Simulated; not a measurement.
**C₂H₈Si₂: single points with varied inputs**

How do the results and run time of C₂H₈Si₂ respond when the settings are drawn wide?

The runs use an electronic-structure code, Gaussian basis; the settings change from run to run.

## 1. The molecule

The geometry comes from an earlier relaxation with PBE0-D4 in a triple-zeta def2 set; it is a stationary point, not always the lowest conformer.

SMILES `[SiH3]/C=C/[SiH3]`, 12 atoms, charge 0, spin multiplicity 1.

Atoms are counted from 1 here; the program's logs count them from 0.

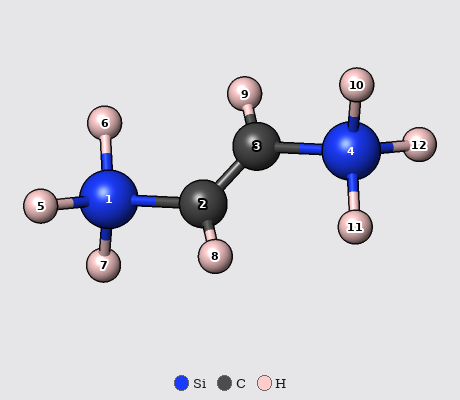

The geometry (silicon blue, carbon dark grey, hydrogen pink); atoms are numbered from 1 in the order of the file.

## 2. rPW86-PBE/def2-TZVPP

This run has density fitting with def2-universal-jkfit, D3(BJ) dispersion.

Input file in.yaml:

```yaml
crystal:
  periodic: [false, false, false]
  atoms:
    - {symbol: Si, position_ang: [-0.561041, 2.219271, 0.189559]}
    - {symbol: C, position_ang: [-0.544244, 0.356621, 0.118806]}
    - {symbol: C, position_ang: [0.557312, -0.365858, -0.111852]}
    - {symbol: Si, position_ang: [0.573829, -2.228454, -0.184043]}
    - {symbol: H, position_ang: [-1.044542, 2.689420, 1.516166]}
    - {symbol: H, position_ang: [0.818698, 2.721090, -0.042938]}
    - {symbol: H, position_ang: [-1.473532, 2.774936, -0.846471]}
    - {symbol: H, position_ang: [-1.486061, -0.172351, 0.273894]}
    - {symbol: H, position_ang: [1.499163, 0.163067, -0.266926]}
    - {symbol: H, position_ang: [1.491598, -2.785173, 0.846724]}
    - {symbol: H, position_ang: [-0.804746, -2.730528, 0.054778]}
    - {symbol: H, position_ang: [1.050566, -2.697241, -1.513598]}
basis:
  gaussian: {orbitals: def2-TZVPP, fitting: {mean_field: def2-universal-jkfit}}
hamiltonian: {xc: {name: rPW86-PBE}, dispersion: d3bj}
```

Command:

```sh
> dft run in.yaml --threads 2 --pin off --events-out ev --progress --plain --max-ram 32768MiB --backend cpu
```

The program printed:

```text
Functional definition: rPW86-PBE
  name "rPW86-PBE"
  cite "Murray, Lee & Langreth, J. Chem. Theory Comput. 5, 2754 (2009) doi:10.1021/ct900365q"
  cite "Perdew, Burke & Ernzerhof, Phys. Rev. Lett. 77, 3865 (1996) doi:10.1103/PhysRevLett.77.3865"
  parent pbe
  exchange = rpw86_x
  correlation = pbe_c
550 factors; integrals over basis functions are off by at most 1.1e0 eV
mean field evaluation 1: about -17971.4045 eV, gradient 6.4e1 eV
mean field evaluation 2: about -17945.7695 eV, gradient 1.1e2 eV
mean field evaluation 4: about -17981.7213 eV, gradient 4.1e0 eV
mean field evaluation 8: about -17981.7735 eV, gradient 2.3e-2 eV
mean field evaluation 16: about -17981.7735 eV, gradient 3.1e-5 eV
mean field -17981.77352521 eV, -660.8179885675 hartree, gradient 3.1e-5 eV, S^2 0.000000; 0 other end points of the search recorded, 0 dependent functions left out
reference -17981.77366484 eV, -660.8179936990 hartree; 24, 24 occupied and 234, 234 virtual orbitals, 550 factors
Total energy: -17982.03970562 eV, -660.8277705174 hartree
```

Run time: 5.5 s. Hardware: 2 threads of AMD EPYC 7R13, shared host.

## 3. rPW86-PBE/STO-3G

Set apart from the defaults: atoms shaken by 0.08 Å, D3(BJ) with three-body dispersion.

Input file in.yaml:

```yaml
crystal:
  periodic: [false, false, false]
  atoms:
    - {symbol: Si, position_ang: [-0.542771, 2.089732, 0.290166]}
    - {symbol: C, position_ang: [-0.497566, 0.410035, 0.080594]}
    - {symbol: C, position_ang: [0.517283, -0.254053, -0.099098]}
    - {symbol: Si, position_ang: [0.465357, -2.324448, -0.160222]}
    - {symbol: H, position_ang: [-0.968682, 2.792423, 1.626867]}
    - {symbol: H, position_ang: [0.845716, 2.675091, -0.033686]}
    - {symbol: H, position_ang: [-1.420054, 2.792234, -0.892696]}
    - {symbol: H, position_ang: [-1.452099, -0.145742, 0.070107]}
    - {symbol: H, position_ang: [1.419945, 0.127287, -0.348023]}
    - {symbol: H, position_ang: [1.658387, -2.775888, 0.836158]}
    - {symbol: H, position_ang: [-0.875913, -2.642559, 0.064270]}
    - {symbol: H, position_ang: [0.977880, -2.649151, -1.541661]}
basis:
  gaussian: {orbitals: STO-3G}
hamiltonian: {xc: {name: rPW86-PBE}, dispersion: d3bjatm}
output: {forces: true}
```

The command is unchanged.

The program printed, cut to the lines that bear on the results:

```text
Functional definition: rPW86-PBE
  name "rPW86-PBE"
  cite "Murray, Lee & Langreth, J. Chem. Theory Comput. 5, 2754 (2009) doi:10.1021/ct900365q"
  cite "Perdew, Burke & Ernzerhof, Phys. Rev. Lett. 77, 3865 (1996) doi:10.1103/PhysRevLett.77.3865"
  parent pbe
[...]
439 factors; integrals over basis functions are off by at most 3.7e-5 eV
[...]
mean field -17767.96190766 eV, -652.9605565493 hartree, gradient 7.3e-5 eV, S^2 0.000000; 0 other end points of the search recorded, 0 dependent functions left out
[...]
reference -17767.96199795 eV, -652.9605598674 hartree; 24, 24 occupied and 12, 12 virtual orbitals, 439 factors
Total energy: -17768.23068419 eV, -652.9704339045 hartree
Atom 0 at    -0.542771     2.089732     0.290166 Å, force    -0.294739     9.452921    -1.273096 eV/Å
Atom 1 at    -0.497566     0.410035     0.080594 Å, force    -9.137432     0.452484     1.318963 eV/Å
Atom 2 at     0.517283    -0.254053    -0.099098 Å, force     4.800007   -11.055000    -1.357517 eV/Å
Atom 3 at     0.465357    -2.324448    -0.160222 Å, force     4.840879     3.236392    -0.175060 eV/Å
Atom 4 at    -0.968682     2.792423     1.626867 Å, force     0.371680    -1.442302    -1.611488 eV/Å
Atom 5 at     0.845716     2.675091    -0.033686 Å, force    -1.386109    -0.827584     0.592996 eV/Å
Atom 6 at    -1.420054     2.792234    -0.892696 Å, force     1.231398    -1.340013     2.244136 eV/Å
Atom 7 at    -1.452099    -0.145742     0.070107 Å, force    -0.256687     0.136607     0.642608 eV/Å
Atom 8 at     1.419945     0.127287    -0.348023 Å, force     4.407752     1.956867    -0.372394 eV/Å
Atom 9 at     1.658387    -2.775888     0.836158 Å, force    -2.481192     0.426561    -1.452438 eV/Å
Atom 10 at    -0.875913    -2.642559     0.064270 Å, force    -1.405435    -0.872536     0.454049 eV/Å
Atom 11 at     0.977880    -2.649151    -1.541661 Å, force    -0.690122    -0.124398     0.989239 eV/Å
Dipole moment:    -0.047829    -0.342086     0.094060 e Å
```

Run time: 1.7 s. Hardware: 2 threads of AMD EPYC 7R13, shared host.

Largest force 12.128 eV/Å, dipole 1.72 D.

## 4. r2SCAN0/cc-pVDZ

Set apart from the defaults: atoms shaken by 0.08 Å.

Input file in.yaml:

```yaml
crystal:
  periodic: [false, false, false]
  atoms:
    - {symbol: Si, position_ang: [-0.584334, 2.238793, 0.179349]}
    - {symbol: C, position_ang: [-0.534262, 0.341112, 0.269499]}
    - {symbol: C, position_ang: [0.542715, -0.371481, -0.086034]}
    - {symbol: Si, position_ang: [0.598081, -2.210113, -0.170343]}
    - {symbol: H, position_ang: [-1.078440, 2.500626, 1.564206]}
    - {symbol: H, position_ang: [0.923814, 2.700112, 0.074776]}
    - {symbol: H, position_ang: [-1.540149, 2.786940, -0.975874]}
    - {symbol: H, position_ang: [-1.582778, -0.214809, 0.335052]}
    - {symbol: H, position_ang: [1.588681, 0.122096, -0.120243]}
    - {symbol: H, position_ang: [1.553018, -2.866770, 0.812124]}
    - {symbol: H, position_ang: [-0.663761, -2.727710, 0.121498]}
    - {symbol: H, position_ang: [1.128896, -2.485988, -1.484976]}
basis:
  gaussian: {orbitals: cc-pVDZ}
hamiltonian: {xc: {name: r2SCAN0}}
```

Launched as before.

The program printed, cut to the lines that bear on the results:

```text
Functional definition: r2SCAN0
  name "r2SCAN0"
  cite "Bursch, Neugebauer, Ehlert & Grimme, J. Chem. Phys. 156, 134105 (2022) doi:10.1063/5.0086040"
  cite "Furness, Kaplan, Ning, Perdew & Sun, J. Phys. Chem. Lett. 11, 8208 (2020) doi:10.1021/acs.jpclett.0c02405"
  cite "Furness, Kaplan, Ning, Perdew & Sun, J. Phys. Chem. Lett. 11, 9248 (2020) doi:10.1021/acs.jpclett.0c03077"
  parent r2scan
[...]
974 factors; integrals over basis functions are off by at most 1.3e-3 eV
[...]
mean field -17954.48526649 eV, -659.8151635564 hartree, gradient 1.7e-5 eV, S^2 0.000000; 0 other end points of the search recorded, 0 dependent functions left out
reference -17954.48527670 eV, -659.8151639314 hartree; 24, 24 occupied and 80, 80 virtual orbitals, 974 factors
Total energy: -17954.48527670 eV, -659.8151639314 hartree
```

Run time: 2.5 s. Hardware: 2 threads of AMD EPYC 7R13, shared host.

## 5. rPW86-PBE/6-31++G**

Options: charge +1, multiplicity 2, atoms shaken by 0.15 Å.

Input file in.yaml:

```yaml
crystal:
  periodic: [false, false, false]
  atoms:
    - {symbol: Si, position_ang: [-0.580159, 2.261843, 0.057721]}
    - {symbol: C, position_ang: [-0.718918, 0.483889, 0.208533]}
    - {symbol: C, position_ang: [0.575736, -0.360217, -0.146736]}
    - {symbol: Si, position_ang: [0.618687, -2.352204, -0.286709]}
    - {symbol: H, position_ang: [-1.128466, 2.763949, 1.390108]}
    - {symbol: H, position_ang: [0.805682, 2.743338, 0.161209]}
    - {symbol: H, position_ang: [-1.574505, 2.998196, -1.272716]}
    - {symbol: H, position_ang: [-1.538030, -0.270002, 0.307178]}
    - {symbol: H, position_ang: [1.329127, 0.148460, -0.332936]}
    - {symbol: H, position_ang: [1.688512, -2.728873, 0.949524]}
    - {symbol: H, position_ang: [-0.621786, -2.316031, 0.122263]}
    - {symbol: H, position_ang: [1.123298, -2.856254, -1.722703]}
basis:
  gaussian: {orbitals: "6-31++G**"}
total_charge: 1
magnetization: {spin_polarized: true, initial_magnetization: 1}
hamiltonian: {xc: {name: rPW86-PBE}}
```

Launched as before.

The program printed:

```text
Functional definition: rPW86-PBE
  name "rPW86-PBE"
  cite "Murray, Lee & Langreth, J. Chem. Theory Comput. 5, 2754 (2009) doi:10.1021/ct900365q"
  cite "Perdew, Burke & Ernzerhof, Phys. Rev. Lett. 77, 3865 (1996) doi:10.1103/PhysRevLett.77.3865"
  parent pbe
  exchange = rpw86_x
  correlation = pbe_c
1350 factors; their error is unknown
mean field evaluation 1: about -17923.1301 eV, gradient 8.3e1 eV
mean field evaluation 2: about -17608.4094 eV, gradient 1.6e2 eV
mean field evaluation 4: about -17964.2296 eV, gradient 1.8e1 eV
mean field evaluation 8: about -17967.0886 eV, gradient 2.8e-1 eV
mean field evaluation 16: about -17967.0187 eV, gradient 1.1e-3 eV
mean field evaluation 32: about -17966.7234 eV, gradient 5.6e0 eV
mean field -17967.01866600 eV, -660.2757574928 hartree, gradient 2.9e-5 eV, S^2 0.754300; 3 other end points of the search recorded, 0 dependent functions left out
reference -17967.01886581 eV, -660.2757648355 hartree; 24, 23 occupied and 108, 109 virtual orbitals, 1350 factors
Total energy: -17967.01886581 eV, -660.2757648355 hartree
```

Wall time 11 s (2 threads of AMD EPYC 7R13, shared host).

⟨S²⟩ 0.754.

(Part 1 of 2 ends here.)
